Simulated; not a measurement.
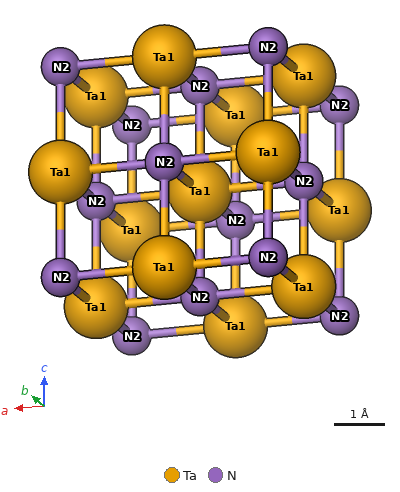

Fig. 1: The structure as given in the input (ball-and-stick view of the cell 4 times as large as that of the calculation, set on its symmetry axes, seen at an oblique angle; atoms are numbered from 1 in the order of the input). An atom can appear more than once, as a periodic image. Near neighbours in the periodic cell (some may lie outside the picture): Ta has 6 N at 2.22 Å; N has 6 Ta at 2.22 Å.

**Two runs on TaN**

System: TaN (Fm-3m, 2 atoms in the cell).
Method of run A: DFT r2SCAN, scalar-relativistic, plane waves, PAW, spin-polarised.

The structure derives from an entry of the Crystallography Open Database. Text and figures count atoms from 1; the logs count them from 0 in places.

### The input, run A
```yaml
crystal:
  lattice:
    - [0.0, 2.2246996519, 2.2246996519]
    - [2.2246996519, 0.0, 2.2246996519]
    - [2.2246996519, 2.2246996519, 0.0]
  atoms:
    - { symbol: Ta, position: [0.5, 0.5, 0.5], spin: 0.05 }
    - { symbol: "N", position: [0.0, 0.0, 0.0] }
basis:
  ecutwfc: 500
  ecutrho_ratio: 4
kpoints:
  mp_grid: { grid: [10, 10, 10] }
hamiltonian:
  xc: r2scan
scf:
  occupations: { method: gaussian, width: 0.05 }
output:
  forces: true
  stress: true
  eigenvalues: true
  populations: true
magnetization:
  spin_polarized: true
```

Command:
```bash
dft run input.yaml --threads 4 --pin off --max-ram 8192MiB --backend cpu --events-out ev --progress --plain --runs-dir out
```

Hardware: 4 threads of Arm Neoverse V2, 24 GiB of memory available, shared host.

### Output, shortened to warnings, some set-up lines, iterations and results (run A)
```
WARN: the starting moments were not kept: the SCF closed with an absolute magnetisation of 1.9e-6 μB, where they sum to 0.05 μB in size (1 site). That is at most 0.1 of that sum. Measured as dr2_m measures the in/out step, that magnetisation stands 6.7e-13 eV from none, at or under the dr2_threshold of 1.0e-7 eV: it is no larger than a step whose dr2_m would equal this threshold. The system may …
Basis set: ecut = 500 eV, 537 PW (Γ), exchange–correlation on 96×96×96 points (64 copies of the dense FFT grid, shifted against one another)
Symmetry: 48 space group operations
k-points: 47 of 1000
Initial density: superposition of atomic densities (chi_scale 0.1, normalization cell, long waves kept (reshape's long-wave potential 0.00 eV rms))
[...]
SCF iter   1: F=—  HF=-10330.993148 eV  |F-HF|=—  |Δ(HF+E_count)|=         —  Δρ=2.74e-2 (↑2.74e-2 ↓2.70e-2)  dr2=6.65e-1  dr2_τ=5.43e-2  dr2_m=1.51e-4  M=0.020 μB ∫|m|=0.021 …
SCF iter   2: F=—  HF=-10330.955609 eV  |F-HF|=—  |Δ(HF+E_count)|=   3.75e-2  Δρ=1.64e-2 (↑1.64e-2 ↓1.64e-2)  dr2=8.99e-2  dr2_τ=8.66e-3  dr2_m=5.51e-5  M=0.016 μB ∫|m|=0.017 …
SCF iter   3: F=—  HF=-10330.987544 eV  |F-HF|=—  |Δ(HF+E_count)|=         —  Δρ=1.15e-2 (↑1.15e-2 ↓1.15e-2)  dr2=3.73e-2  dr2_τ=1.57e-3  dr2_m=6.16e-5  M=0.005 μB ∫|m|=0.005 …
SCF iter   4: F=—  HF=-10331.010293 eV  |F-HF|=—  |Δ(HF+E_count)|=   2.27e-2  Δρ=8.02e-3 (↑8.01e-3 ↓8.02e-3)  dr2=1.81e-2  dr2_τ=7.05e-4  dr2_m=2.93e-5  M=0.003 μB ∫|m|=0.004 …
SCF iter   5: F=—  HF=-10331.037278 eV  |F-HF|=—  |Δ(HF+E_count)|=   2.70e-2  Δρ=7.91e-4 (↑7.33e-4 ↓7.91e-4)  dr2=3.16e-4  dr2_τ=1.02e-5  dr2_m=3.70e-7  M=-0.000 μB …
[... 5 lines ...]
SCF iter  11: F=—  HF=-10331.037692 eV  |F-HF|=—  |Δ(HF+E_count)|=   6.14e-8  Δρ=6.29e-6 (↑6.29e-6 ↓4.90e-6)  dr2=6.09e-9  dr2_τ=3.36e-10  dr2_m=2.65e-9  M=0.000 μB …
SCF iter  12: F=—  HF=-10331.037692 eV  |F-HF|=—  |Δ(HF+E_count)|=   2.61e-8  Δρ=1.20e-6 (↑1.20e-6 ↓1.12e-6)  dr2=4.85e-10  dr2_τ=5.60e-11  dr2_m=3.31e-11  M=0.000 μB …
SCF iter  13: F=—  HF=-10331.037692 eV  |F-HF|=—  |Δ(HF+E_count)|=  6.08e-10  Δρ=6.08e-7 (↑4.78e-7 ↓6.08e-7)  dr2=4.36e-11  dr2_τ=2.54e-12  dr2_m=2.93e-11  M=0.000 μB …
SCF iter  14: F=-10331.037692 eV  HF=-10331.037692 eV  |F-HF|=1.64e-11  |Δ(HF+E_count)|=  2.22e-10  Δρ=2.34e-7 (↑1.65e-7 ↓2.34e-7)  dr2=7.48e-12  dr2_τ=5.32e-13  …
SCF 1 converged in 14 iterations: F = -10331.037692 eV  dr2 = 7.48e-12
WARN: the starting moments were not kept: the SCF closed with an absolute magnetisation of 1.9e-6 μB, where they sum to 0.05 μB in size (1 site). That is at most 0.1 of that sum. Measured as dr2_m measures the in/out step, that magnetisation stands 6.7e-13 eV from none, at or under the …
this state was not tested for a lower state beside it, because the mixer in use, unlike msr1, does not test its closes by its own steps (another_mixer; see scf.mixing.algorithm and scf.lower_state_search)
SCF converged after 14 iterations
Magnetization: 0.0000 μB (9.0000 up, 9.0000 down)
Absolute magnetization: 0.0000 μB (∫|ρ↑−ρ↓|, with the PAW one-centre terms)
Spin contamination: 0.0000 ħ² per cell (⟨S²⟩ above its minimum at these occupations)
Per-site moments (μB) at R_I (Å): [(8.598399372223231e-7, 0.9176886064087499), (-7.95583429231782e-8, 0.9176886064087499)]
Free energy (F): -10331.037692 eV
Harris-Foulkes:  -10331.037692 eV  (|F-HF|=1.64e-11)
Internal energy: -10331.036515 eV  (E = F + TS)
E sigma→0 (E₀):  -10331.037103 eV
Entropy (-TS):   -0.001177 eV (-0.588 meV/atom)
Fermi energy:    21.000257 eV
--- Per-component energies (eV) ---
  E_band       = -73.186094
  E_kinetic    = 500.368029
  E_local      = -607.852402  (includes V_loc(G=0)·N_el)
[...]
```

For run B the input was changed thus:
```diff
-    - [0.0, 2.2246996519, 2.2246996519]
-    - [2.2246996519, 0.0, 2.2246996519]
-    - [2.2246996519, 2.2246996519, 0.0]
+    - [0.0, 2.19783501, 2.19783501]
+    - [2.19783501, 0.0, 2.19783501]
+    - [2.19783501, 2.19783501, 0.0]
```

What does this change do to the results?

With the same functional and potentials, run B lies 15.0 meV per atom lower. The pressure goes from −11.83 to 0.01 GPa. The volume per atom goes from 11.01 to 10.62 Å³. The cell is scaled evenly with the atoms at fixed fractional positions, so −ΔP/Δ ln V estimates the bulk modulus midway between the two volumes: about 330 GPa. The number of SCF iterations is the same.

### Output, shortened to warnings, some set-up lines, iterations and results (run B)
```
WARN: the starting moments were not kept: the SCF closed with an absolute magnetisation of 4.4e-6 μB, where they sum to 0.05 μB in size (1 site). That is at most 0.1 of that sum. Measured as dr2_m measures the in/out step, that magnetisation stands 3.9e-12 eV from none, at or under the dr2_threshold of 1.0e-7 eV: it is no larger than a step whose dr2_m would equal this threshold. The system may …
Basis set: ecut = 500 eV, 537 PW (Γ), exchange–correlation on 96×96×96 points (64 copies of the dense FFT grid, shifted against one another)
Symmetry: 48 space group operations
k-points: 47 of 1000
Initial density: superposition of atomic densities (chi_scale 0.1, normalization cell, long waves kept (reshape's long-wave potential 0.00 eV rms))
[...]
SCF iter   1: F=—  HF=-10331.022825 eV  |F-HF|=—  |Δ(HF+E_count)|=         —  Δρ=2.95e-2 (↑2.95e-2 ↓2.91e-2)  dr2=7.51e-1  dr2_τ=6.24e-2  dr2_m=1.54e-4  M=0.020 μB ∫|m|=0.020 …
SCF iter   2: F=—  HF=-10330.965302 eV  |F-HF|=—  |Δ(HF+E_count)|=   5.75e-2  Δρ=1.67e-2 (↑1.67e-2 ↓1.66e-2)  dr2=9.11e-2  dr2_τ=9.24e-3  dr2_m=5.45e-5  M=0.016 μB ∫|m|=0.017 …
SCF iter   3: F=—  HF=-10331.005389 eV  |F-HF|=—  |Δ(HF+E_count)|=         —  Δρ=1.17e-2 (↑1.17e-2 ↓1.17e-2)  dr2=3.65e-2  dr2_τ=1.59e-3  dr2_m=6.15e-5  M=0.005 μB ∫|m|=0.005 …
SCF iter   4: F=—  HF=-10331.033755 eV  |F-HF|=—  |Δ(HF+E_count)|=   2.84e-2  Δρ=8.15e-3 (↑8.14e-3 ↓8.15e-3)  dr2=1.78e-2  dr2_τ=7.00e-4  dr2_m=2.92e-5  M=0.003 μB ∫|m|=0.004 …
SCF iter   5: F=—  HF=-10331.067213 eV  |F-HF|=—  |Δ(HF+E_count)|=   3.35e-2  Δρ=8.31e-4 (↑7.75e-4 ↓8.31e-4)  dr2=3.29e-4  dr2_τ=8.45e-6  dr2_m=3.39e-7  M=-0.000 μB …
[... 5 lines ...]
SCF iter  11: F=—  HF=-10331.067734 eV  |F-HF|=—  |Δ(HF+E_count)|=   6.24e-8  Δρ=4.24e-6 (↑4.24e-6 ↓3.09e-6)  dr2=3.06e-9  dr2_τ=2.16e-10  dr2_m=1.02e-9  M=0.000 μB …
SCF iter  12: F=—  HF=-10331.067734 eV  |F-HF|=—  |Δ(HF+E_count)|=   1.13e-8  Δρ=1.53e-6 (↑1.53e-6 ↓1.04e-6)  dr2=3.20e-10  dr2_τ=1.97e-10  dr2_m=7.04e-11  M=0.000 μB …
SCF iter  13: F=—  HF=-10331.067734 eV  |F-HF|=—  |Δ(HF+E_count)|=  6.42e-10  Δρ=6.41e-7 (↑6.41e-7 ↓5.97e-7)  dr2=6.52e-11  dr2_τ=1.55e-11  dr2_m=2.94e-11  M=0.000 μB …
SCF iter  14: F=-10331.067734 eV  HF=-10331.067734 eV  |F-HF|=2.55e-11  |Δ(HF+E_count)|=  2.58e-10  Δρ=2.44e-7 (↑2.44e-7 ↓2.41e-7)  dr2=6.13e-12  dr2_τ=5.22e-13  …
SCF 1 converged in 14 iterations: F = -10331.067734 eV  dr2 = 6.13e-12
WARN: the starting moments were not kept: the SCF closed with an absolute magnetisation of 4.4e-6 μB, where they sum to 0.05 μB in size (1 site). That is at most 0.1 of that sum. Measured as dr2_m measures the in/out step, that magnetisation stands 3.9e-12 eV from none, at or under the …
this state was not tested for a lower state beside it, because the mixer in use, unlike msr1, does not test its closes by its own steps (another_mixer; see scf.mixing.algorithm and scf.lower_state_search)
SCF converged after 14 iterations
Magnetization: 0.0000 μB (9.0000 up, 9.0000 down)
Absolute magnetization: 0.0000 μB (∫|ρ↑−ρ↓|, with the PAW one-centre terms)
Spin contamination: 0.0000 ħ² per cell (⟨S²⟩ above its minimum at these occupations)
Per-site moments (μB) at R_I (Å): [(1.8487115143636412e-6, 0.906606941625), (4.400382150409855e-7, 0.906606941625)]
Free energy (F): -10331.067734 eV
Harris-Foulkes:  -10331.067734 eV  (|F-HF|=2.55e-11)
Internal energy: -10331.066564 eV  (E = F + TS)
E sigma→0 (E₀):  -10331.067149 eV
Entropy (-TS):   -0.001170 eV (-0.585 meV/atom)
Fermi energy:    21.843201 eV
--- Per-component energies (eV) ---
  E_band       = -59.521775
  E_kinetic    = 503.099895
  E_local      = -583.192383  (includes V_loc(G=0)·N_el)
[...]
```

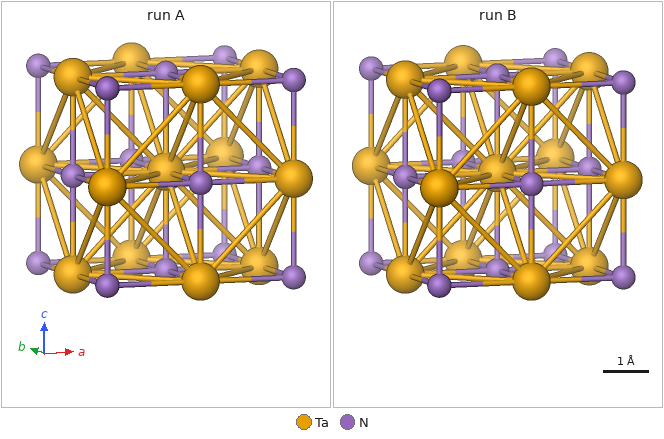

Fig. 2: The two input geometries at one scale (ball-and-stick view of the cell 4 times as large as that of the calculation, set on its symmetry axes, seen slightly off an axis). The atoms keep their places relative to the cell (all moves are under 0.005 Å). The volume changes by −3.6 %, with a = b = c 4.449 → 4.396 Å (−1.2 %). Among the contacts that change: Ta–Ta 3.146 → 3.108 Å, N–Ta 2.225 → 2.198 Å.

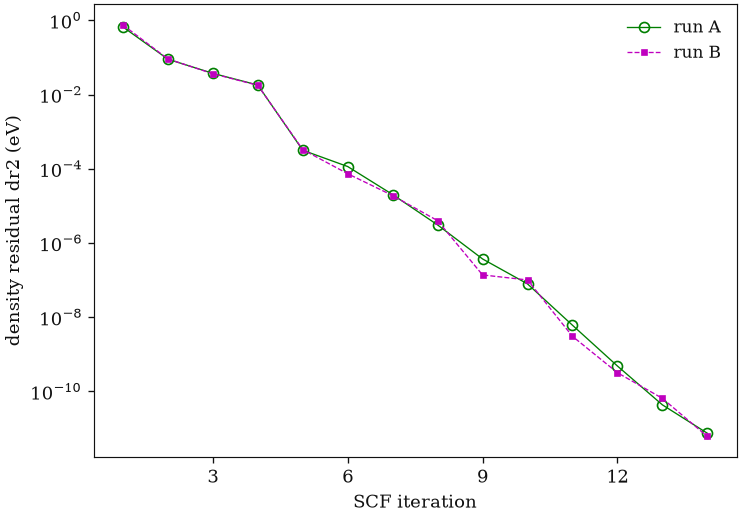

Fig. 3: Convergence of the two runs: density residual dr2 against the SCF iteration. Run A takes 14 iterations in all, and run B takes 14.

### The two runs side by side

```csv
quantity,run A,run B
outcome,converged,converged
free energy per atom (eV),−5165.5188,−5165.5339
"energy per atom, smearing taken to zero (eV)",−5165.5186,−5165.5336
gap on the mesh (eV),0.00,0.00
net moment of the cell (μB),0.00,0.00
absolute moment of the cell (μB),0.00,0.00
pressure (GPa),−11.83,0.01
volume per atom (Å³),11.01,10.62
largest force (eV/Å),0.000,0.000
SCF iterations,14,14
irreducible k-points,47,47
plane waves at Γ,537,537
wall time (shared host),1.9 s,1.9 s
```

For both runs: Warnings: some starting moments were not kept; the state was not tested for a lower one. Spin–orbit coupling is left out, which matters for Ta. For run A: The cell is under a tension of 11.8 GPa at this level, so it is not at its equilibrium volume.
